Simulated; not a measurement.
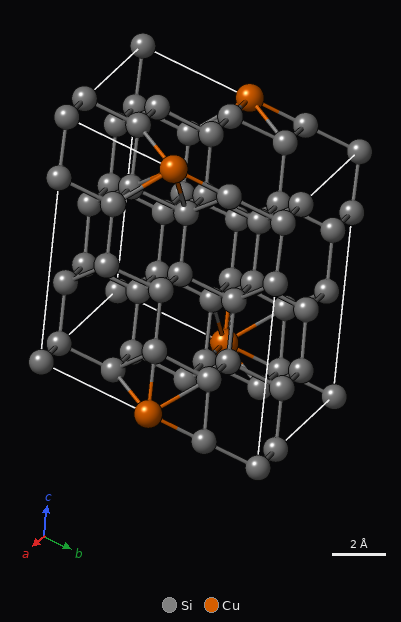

The input geometry (ball-and-stick view of the cell of the calculation, seen slightly off an axis). An atom can appear more than once, as a periodic image.

Geometry relaxation of CuSi₃₂ (part 1 of 3)

CuSi₃₂ (defect cell, 33 atoms in the cell), computed with DFT PBEsol, scalar-relativistic, plane waves, PAW, spin-polarised.

The structure derives from a Materials Project entry. It belongs to a series of runs on one base structure; here: Cu interstitial, charge +0, atoms relaxed at the host's cell, started again with a moment of 3 μB.

## The program's output
```
Engine: dft, x86_64-unknown-linux-gnu
Pseudopotentials: kind: paw
Pseudopotential: Si, paw, valence charge 4, recommended cutoff 420 eV (normal), Si.paw
Pseudopotential: Cu, paw, valence charge 19, recommended cutoff 420 eV (normal), Cu.paw
Functional definition: PBEsol
  exchange = pbesol_x
  correlation = pbesol_c
Crystal: 33 atoms, lattice volume = 641.770 Å³
Basis set: ecut = 420 eV, 12527 PW (Γ), exchange–correlation on 128×128×128 points (8 copies of the dense FFT grid, shifted against one another)
Bands: 108, of which v1, the nominal top of the filled ones, is band 74 counted from 1 (73 counted from 0)
Symmetry: 1 space group operations
Space group: P1 (ITA 1), of the structure as read, at distance tolerance 8.6e-5 Å
Magnetic group: BNS 1.1 (UNI 1), of the structure as read, at distance tolerance 8.6e-5 Å
k-points: 14 of 27 (time reversal used)
Non-local potential: Si, projectors of the file, l = 0: 2, l = 1: 2, l = 2: 2
Non-local potential: Cu, projectors of the file, l = 0: 3, l = 1: 2, l = 2: 3, l = 3: 1
PAW form: soft (Blöchl's): semilocal exchange-correlation on the pseudo side does not see the compensation charge
PAW frozen core: Si, regenerated for the run's functional, and the local potential with it (the file was generated under x = pbe(κ = 0.804, μ = 0.2195149727645171), c = pbe(β = 0.06672455060314922))
PAW frozen core: Cu, regenerated for the run's functional, and the local potential with it (the file was generated under x = pbe(κ = 0.804, μ = 0.2195149727645171), c = pbe(β = 0.06672455060314922))
PAW one-centre angular grid: Si, 110 points (default); XC on 64 Gauss nodes
PAW one-centre angular grid: Cu, 590 points (default); XC on 64 Gauss nodes
Initial density: superposition of atomic densities (chi_scale 0.1, normalization cell)
Starting moments: Σ|m| = 3 μB on 1 of 33 sites
Initial wavefunctions: pseudopotential atomic-orbital guess
Functional: x = pbesol(κ = 0.804, μ = 0.12345679012345678), c = pbesol(β = 0.046)
SCF iter   1: F=—  HF=-26480.506368 eV  |F-HF|=—  |Δ(HF+E_count)|=         —  Δρ=8.06e-2 (↑8.06e-2 ↓5.69e-2)  dr2=1.13e2  dr2_m=9.88e-1  M=1.485 μB ∫|m|=3.093 μB  β_m=0.30  ethr=3.10e-3  ⟨swp⟩=6.6  Hψ=14048  notcnv=0  defer=161
preconditioner: auto → Kerker (q_TF=auto, 2.134 Å⁻¹)  [metal: Δε(μ)=0.018 eV  Ē_g=7.799 eV  σ=0.020 eV  W_gap=0.47  n_scr=86 (ndim 8)  ℏωp=17.3 eV  f_vac=0.000  D(μ)=32.50/eV (n_scr^D=320)]
spin=Collinear: Kerker preconditioning applied to the charge; magnetization (m = ρ↑ − ρ↓) channel mixes plain (no charge-response kernel on spin).
SCF iter   2: F=—  HF=-26483.168714 eV  |F-HF|=—  |Δ(HF+E_count)|=    2.66e0  Δρ=9.06e-2 (↑2.45e-2 ↓9.06e-2)  dr2=2.82e1  dr2_m=1.59e1  M=0.443 μB ∫|m|=0.457 μB  β_m=0.30  ethr=3.10e-3  ⟨swp⟩=4.0  Hψ=9465  notcnv=0  defer=766
preconditioner: auto → Resta (q_TF=auto, 2.134 Å⁻¹)  ε∞=5.3  [insulator: Δε(μ)=0.038 eV  Ē_g=8.326 eV  σ=0.020 eV  W_gap=0.81  n_scr=86 (ndim 8)  ℏωp=17.3 eV  f_vac=0.000  D(μ)=9.37/eV (n_scr^D=42)  ε∞_Penn≈5.3]
spin=Collinear: Resta preconditioning applied to the charge; magnetization (m = ρ↑ − ρ↓) channel mixes plain (no charge-response kernel on spin).
SCF iter   3: F=—  HF=-26476.134127 eV  |F-HF|=—  |Δ(HF+E_count)|=    7.03e0  Δρ=4.95e-2 (↑2.60e-2 ↓4.95e-2)  dr2=7.55e0  dr2_m=7.09e0  M=0.407 μB ∫|m|=0.451 μB  β_m=0.30  ethr=3.10e-3  ⟨swp⟩=3.0  Hψ=7039  notcnv=0  defer=756
SCF iter   4: F=—  HF=-26477.891908 eV  |F-HF|=—  |Δ(HF+E_count)|=    1.76e0  Δρ=5.60e-2 (↑5.60e-2 ↓2.85e-2)  dr2=3.55e1  dr2_m=1.15e0  M=0.559 μB ∫|m|=1.124 μB  β_m=0.30  ethr=3.10e-3  ⟨swp⟩=3.5  Hψ=6203  notcnv=0  defer=809
SCF iter   5: F=—  HF=-26475.255423 eV  |F-HF|=—  |Δ(HF+E_count)|=    2.64e0  Δρ=3.25e-2 (↑1.09e-2 ↓3.25e-2)  dr2=2.41e0  dr2_m=2.75e0  M=0.390 μB ∫|m|=0.417 μB  β_m=0.30  ethr=3.10e-3  ⟨swp⟩=3.5  Hψ=6779  notcnv=0  defer=818
SCF iter   6: F=—  HF=-26475.092224 eV  |F-HF|=—  |Δ(HF+E_count)|=   1.63e-1  Δρ=1.94e-2 (↑1.13e-2 ↓1.94e-2)  dr2=4.53e-1  dr2_m=1.38e0  M=0.369 μB ∫|m|=0.396 μB  β_m=0.30  ethr=1.64e-3  ⟨swp⟩=2.0  Hψ=4717  notcnv=0  defer=814
SCF iter   7: F=—  HF=-26475.104970 eV  |F-HF|=—  |Δ(HF+E_count)|=   1.27e-2  Δρ=1.21e-2 (↑1.02e-2 ↓1.21e-2)  dr2=2.61e-2  dr2_m=7.32e-1  M=0.369 μB ∫|m|=0.383 μB  β_m=0.30  ethr=3.08e-4  ⟨swp⟩=2.5  Hψ=3887  notcnv=0  defer=814
Mixer restart at iter 7: flushing history
spin-set hold released at iteration 7 (site moments contracting): the magnetisation degrees of freedom join the quasi-Newton model from the next iteration; the mixer history was flushed
SCF iter   8: F=—  HF=-26475.142413 eV  |F-HF|=—  |Δ(HF+E_count)|=   3.74e-2  Δρ=9.41e-3 (↑9.41e-3 ↓6.94e-3)  dr2=2.42e-2  dr2_m=3.92e-1  M=0.350 μB ∫|m|=0.360 μB  β_m=0.65  ethr=1.78e-5  ⟨swp⟩=3.0  Hψ=4655  notcnv=0  defer=806
SCF iter   9: F=—  HF=-26475.516294 eV  |F-HF|=—  |Δ(HF+E_count)|=   3.74e-1  Δρ=1.09e-2 (↑7.00e-3 ↓1.09e-2)  dr2=1.43e0  dr2_m=2.31e-2  M=0.257 μB ∫|m|=0.263 μB  β_m=0.37  ethr=1.65e-5  ⟨swp⟩=4.0  Hψ=7795  notcnv=0  defer=806  recentre
SCF iter  10: F=—  HF=-26475.192126 eV  |F-HF|=—  |Δ(HF+E_count)|=   3.24e-1  Δρ=1.93e-3 (↑1.60e-3 ↓1.93e-3)  dr2=1.03e-3  dr2_m=1.84e-2  M=0.273 μB ∫|m|=0.278 μB  β_m=0.50  ethr=1.65e-5  ⟨swp⟩=4.5  Hψ=7191  notcnv=0  defer=806
SCF iter  11: F=—  HF=-26475.194425 eV  |F-HF|=—  |Δ(HF+E_count)|=   2.30e-3  Δρ=9.10e-5 (↑6.90e-5 ↓9.10e-5)  dr2=7.28e-5  dr2_m=2.33e-5  M=0.246 μB ∫|m|=0.250 μB  β_m=0.75  ethr=7.01e-7  ⟨swp⟩=2.0  Hψ=4478  notcnv=0  defer=806
SCF iter  12: F=—  HF=-26475.194549 eV  |F-HF|=—  |Δ(HF+E_count)|=   1.25e-4  Δρ=6.38e-5 (↑6.18e-5 ↓6.38e-5)  dr2=7.70e-5  dr2_m=1.15e-6  M=0.230 μB ∫|m|=0.233 μB  β_m=0.87  ethr=4.95e-8  ⟨swp⟩=2.0  Hψ=4283  notcnv=0  defer=806
SCF iter  13: F=—  HF=-26475.194546 eV  |F-HF|=—  |Δ(HF+E_count)|=   3.18e-6  Δρ=1.68e-5 (↑1.34e-5 ↓1.68e-5)  dr2=1.80e-6  dr2_m=7.34e-7  M=0.220 μB ∫|m|=0.223 μB  β_m=0.83  ethr=1.06e-8  ⟨swp⟩=17.4  Hψ=28726  notcnv=0
SCF iter  14: F=—  HF=-26475.194549 eV  |F-HF|=—  |Δ(HF+E_count)|=   2.45e-6  Δρ=1.21e-5 (↑1.19e-5 ↓1.21e-5)  dr2=9.12e-7  dr2_m=5.46e-7  M=0.214 μB ∫|m|=0.217 μB  β_m=0.91  ethr=1.22e-9  ⟨swp⟩=10.0  Hψ=19815  notcnv=0
SCF iter  15: F=—  HF=-26475.194554 eV  |F-HF|=—  |Δ(HF+E_count)|=   5.71e-6  Δρ=1.13e-5 (↑1.13e-5 ↓1.00e-5)  dr2=1.16e-6  dr2_m=3.35e-7  M=0.200 μB ∫|m|=0.202 μB  β_m=0.96  ethr=6.20e-10  ⟨swp⟩=10.5  Hψ=21239  notcnv=0
SCF iter  16: F=—  HF=-26475.194560 eV  |F-HF|=—  |Δ(HF+E_count)|=   5.90e-6  Δρ=1.25e-5 (↑1.25e-5 ↓9.07e-6)  dr2=2.16e-6  dr2_m=1.57e-7  M=0.178 μB ∫|m|=0.180 μB  β_m=0.98  ethr=6.20e-10  ⟨swp⟩=11.1  Hψ=21893  notcnv=0
SCF iter  17: F=—  HF=-26475.194565 eV  |F-HF|=—  |Δ(HF+E_count)|=   4.37e-6  Δρ=2.66e-6 (↑2.66e-6 ↓2.28e-6)  dr2=1.06e-8  dr2_m=3.33e-8  M=0.145 μB ∫|m|=0.147 μB  β_m=0.99  ethr=6.20e-10  ⟨swp⟩=11.4  Hψ=22260  notcnv=0
SCF iter  18: F=-26475.194566 eV  HF=-26475.194566 eV  |F-HF|=1.80e-8  |Δ(HF+E_count)|=   1.54e-6  Δρ=1.15e-6 (↑1.14e-6 ↓1.15e-6)  dr2=2.35e-9  dr2_m=7.32e-9  M=0.121 μB ∫|m|=0.123 μB  ethr=7.23e-12  ⟨swp⟩=11.1  Hψ=21787  notcnv=0
SCF 1 converged in 18 iterations: F = -26475.194566 eV  dr2 = 2.35e-9
  greatest PAW one-centre occupation: 1.000 electrons in one spin orbital (limit 2), on the Cu atom at site 32 (counted from 0), in its partial waves of l = 0
relax step   1: F+E_penalty+E_count = -26475.19456612 eV  Δ(F+E_penalty+E_count) = +0.000e0 eV  max|allowed force component| = 2.147e-2 eV/Å  Δτ_max = 0.0000 Å  (18 SCF iters, dr2 threshold 1.56e-5 eV, accepted)
Initial density: handed on by an earlier stage of this run
Starting moments: Σ|m| = 3 μB on 1 of 33 sites; this step starts from the density that it was given
Initial wavefunctions: those handed on with the density
iter 1 solved again at ethr=1.67e-12 eV; its pass at ethr=3.10e-3 eV (dr2=2.46e-9 eV) is discarded
SCF iter   1: F=—  HF=-26475.194566 eV  |F-HF|=—  |Δ(HF+E_count)|=         —  Δρ=1.15e-6 (↑1.14e-6 ↓1.15e-6)  dr2=2.35e-9  dr2_m=7.32e-9  M=0.121 μB ∫|m|=0.123 μB  β_m=0.30  ethr=1.67e-12  ⟨swp⟩=2.1  Hψ=9289  notcnv=0
preconditioner: auto → Kerker (q_TF=auto, 2.134 Å⁻¹)  [metal: Δε(μ)=0.005 eV  Ē_g=7.797 eV  σ=0.020 eV  W_gap=0.13  n_scr=86 (ndim 8)  ℏωp=17.3 eV  f_vac=0.000  D(μ)=27.73/eV (n_scr^D=224)]
spin=Collinear: Kerker preconditioning applied to the charge; magnetization (m = ρ↑ − ρ↓) channel mixes plain (no charge-response kernel on spin).
iter 2 did not close the SCF: its close was put off for a magnetic moment that had not settled (scf_convergence_deferred on its scf_iter line)
SCF iter   2: F=-26475.194566 eV  HF=-26475.194566 eV  |F-HF|=1.80e-8  |Δ(HF+E_count)|=   1.11e-8  Δρ=1.11e-6 (↑1.11e-6 ↓1.09e-6)  dr2=1.23e-9  dr2_m=6.91e-9  M=0.121 μB ∫|m|=0.122 μB  β_m=0.65  ethr=1.60e-12  ⟨swp⟩=6.0  Hψ=12898  notcnv=0
iter 3 did not close the SCF: its close was put off for a magnetic moment that had not settled (scf_convergence_deferred on its scf_iter line)
SCF iter   3: F=-26475.194566 eV  HF=-26475.194566 eV  |F-HF|=1.45e-8  |Δ(HF+E_count)|=   7.35e-8  Δρ=9.86e-7 (↑9.86e-7 ↓9.62e-7)  dr2=5.81e-10  dr2_m=5.40e-9  M=0.119 μB ∫|m|=0.121 μB  β_m=0.82  ethr=1.00e-12  ⟨swp⟩=4.0  Hψ=15310  notcnv=0
iter 4 did not close the SCF: its close was put off for a magnetic moment that had not settled (scf_convergence_deferred on its scf_iter line)
SCF iter   4: F=-26475.194566 eV  HF=-26475.194566 eV  |F-HF|=8.41e-9  |Δ(HF+E_count)|=   3.00e-8  Δρ=1.12e-6 (↑1.05e-6 ↓1.12e-6)  dr2=5.28e-9  dr2_m=5.10e-9  M=0.118 μB ∫|m|=0.120 μB  β_m=0.91  ethr=1.00e-12  ⟨swp⟩=4.4  Hψ=15225  notcnv=0
iter 5 did not close the SCF: its close was put off for a magnetic moment that had not settled (scf_convergence_deferred on its scf_iter line)
SCF iter   5: F=-26475.194567 eV  HF=-26475.194567 eV  |F-HF|=3.62e-9  |Δ(HF+E_count)|=   3.20e-7  Δρ=9.80e-7 (↑9.80e-7 ↓9.36e-7)  dr2=1.29e-8  dr2_m=1.79e-9  M=0.107 μB ∫|m|=0.108 μB  β_m=0.96  ethr=1.00e-12  ⟨swp⟩=4.8  Hψ=18384  notcnv=0
iter 6 did not close the SCF: its close was put off for a magnetic moment that had not settled (scf_convergence_deferred on its scf_iter line)
SCF iter   6: F=-26475.194567 eV  HF=-26475.194567 eV  |F-HF|=1.65e-8  |Δ(HF+E_count)|=   1.24e-7  Δρ=1.03e-6 (↑1.00e-6 ↓1.03e-6)  dr2=1.71e-8  dr2_m=8.16e-10  M=0.100 μB ∫|m|=0.102 μB  β_m=0.98  ethr=1.00e-12  ⟨swp⟩=5.6  Hψ=18761  notcnv=0
SCF iter   7: F=-26475.194567 eV  HF=-26475.194567 eV  |F-HF|=1.56e-10  |Δ(HF+E_count)|=   9.95e-8  Δρ=1.87e-7 (↑1.87e-7 ↓1.66e-7)  dr2=4.04e-10  dr2_m=1.10e-10  M=0.089 μB ∫|m|=0.090 μB  ethr=1.00e-12  ⟨swp⟩=5.6  Hψ=18688  notcnv=0
the starting moments were not kept: the SCF closed with an absolute magnetisation of 9.0e-2 μB, where they sum to 3 μB in size (1 site). That is at most 0.1 of that sum.
SCF 2 converged in 7 iterations: F = -26475.194567 eV  dr2 = 4.04e-10
relax step   2: F+E_penalty+E_count = -26475.19456676 eV  Δ(F+E_penalty+E_count) = -6.405e-7 eV  max|allowed force component| = 2.144e-2 eV/Å  Δτ_max = 0.0000 Å  (7 SCF iters, accepted)
```

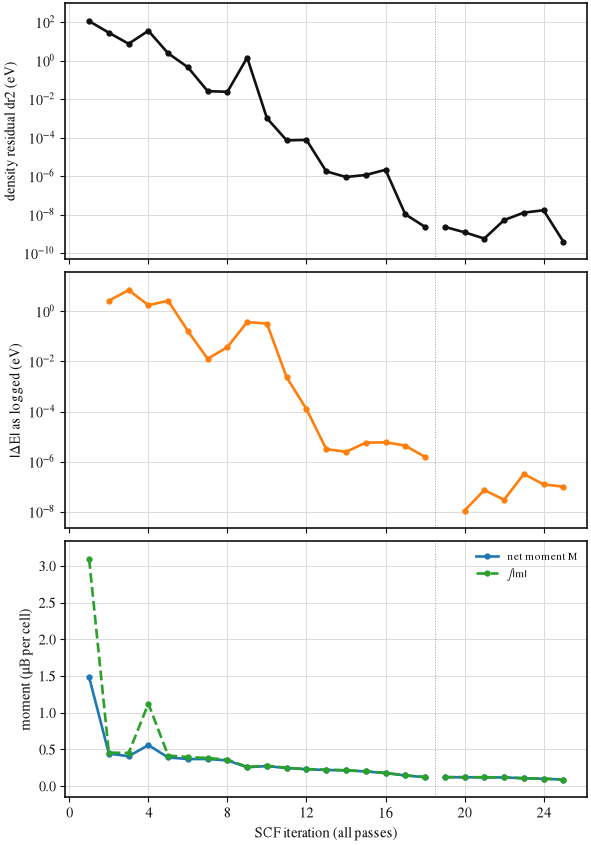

Convergence of the self-consistent field: density residual dr2, size of the energy change and magnetic moment against the SCF iteration. The dotted lines part the SCF passes of the relaxation: geometry steps, rejected trials and re-solves on a re-selected basis. The passes take 18 and 7 iterations. The net moment goes from 1.5 to 0.1 μB per cell.

```
SCF converged after 7 iterations
Magnetization: 0.0894 μB (73.5447 up, 73.4553 down)
Absolute magnetization: 0.0905 μB (∫|ρ↑−ρ↓|, with the PAW one-centre terms)
Spin contamination: 0.0000 ħ² per cell (⟨S²⟩ above its minimum at these occupations)
Per-site moments (μB) at R_I (Å): [(0.0007700432503775776, 0.9678610805718387), (0.0005783511009598751, 0.9667558721333929), (0.0005786026096715258, 0.9662812767066498), (0.000580322819977496, 0.9667218455523371), (0.0007551861745644517, 0.9670703760719018), (0.0005758756796829075, 0.966229978155623), (0.0005752400131060934, 0.9666442726827326), (0.0005767342723576797, 0.9665353298521616), (0.000772122628862026, 0.9678883641255658), (0.0005739856223094014, 0.9663945866616238), (0.0007650300857809047, 0.9674666594079938), (0.0005804385665452579, 0.9668309674737604), (0.0005816117084395623, 0.9665865808728574), (0.000579448845935818, 0.9665975886379132), (0.0005745484327444258, 0.9663595059385696), (0.0005756363195736867, 0.9664749204438826), (0.0005724782528440682, 0.9678275706560062), (0.0016267749064249031, 0.9663945866616238), (0.0005738073043660918, 0.9679496002052762), (0.0004465843026914463, 0.9687093163877766), (0.0005768473871333815, 0.96795810549015), (0.0005678815810392525, 0.9675512640335517), (0.0004462547856074799, 0.9686436764666566), (0.0004406050987564351, 0.9683967356154882), (0.001631261723381636, 0.966229978155623), (0.0004454027100080159, 0.9683324086539266), (0.0005666914541289744, 0.9675659114461229), (0.0016101525699461553, 0.9664749204438826), (0.00044597276038816855, 0.9684877840405642), (0.0016242501988926775, 0.9665865808728574), (0.0005757895153365335, 0.9678627038335351), (0.0004405130665123602, 0.9684455380207143), (0.004792716896687, 0.99533208485781)]
Free energy (F): -26475.194567 eV
Harris-Foulkes:  -26475.194567 eV  (|F-HF|=1.56e-10)
Internal energy: -26475.188909 eV  (E = F + TS)
E sigma→0 (E₀):  -26475.191738 eV
Entropy (-TS):   -0.005658 eV (-0.171 meV/atom)
Fermi energy:    7.109493 eV
```

Run time: the PBEsol relaxation behind this (33 atoms in its input) took 4.6 min on 4 threads of Intel Xeon Platinum 8259CL (Skylake/Cascade Lake), with a peak memory of 2.7 GiB. Command: `dft run input.yaml --threads 4 --pin off --max-ram 10240MiB --backend cpu --events-out ev --progress --plain --runs-dir out`. The machine was shared with other jobs. The program was a development build.
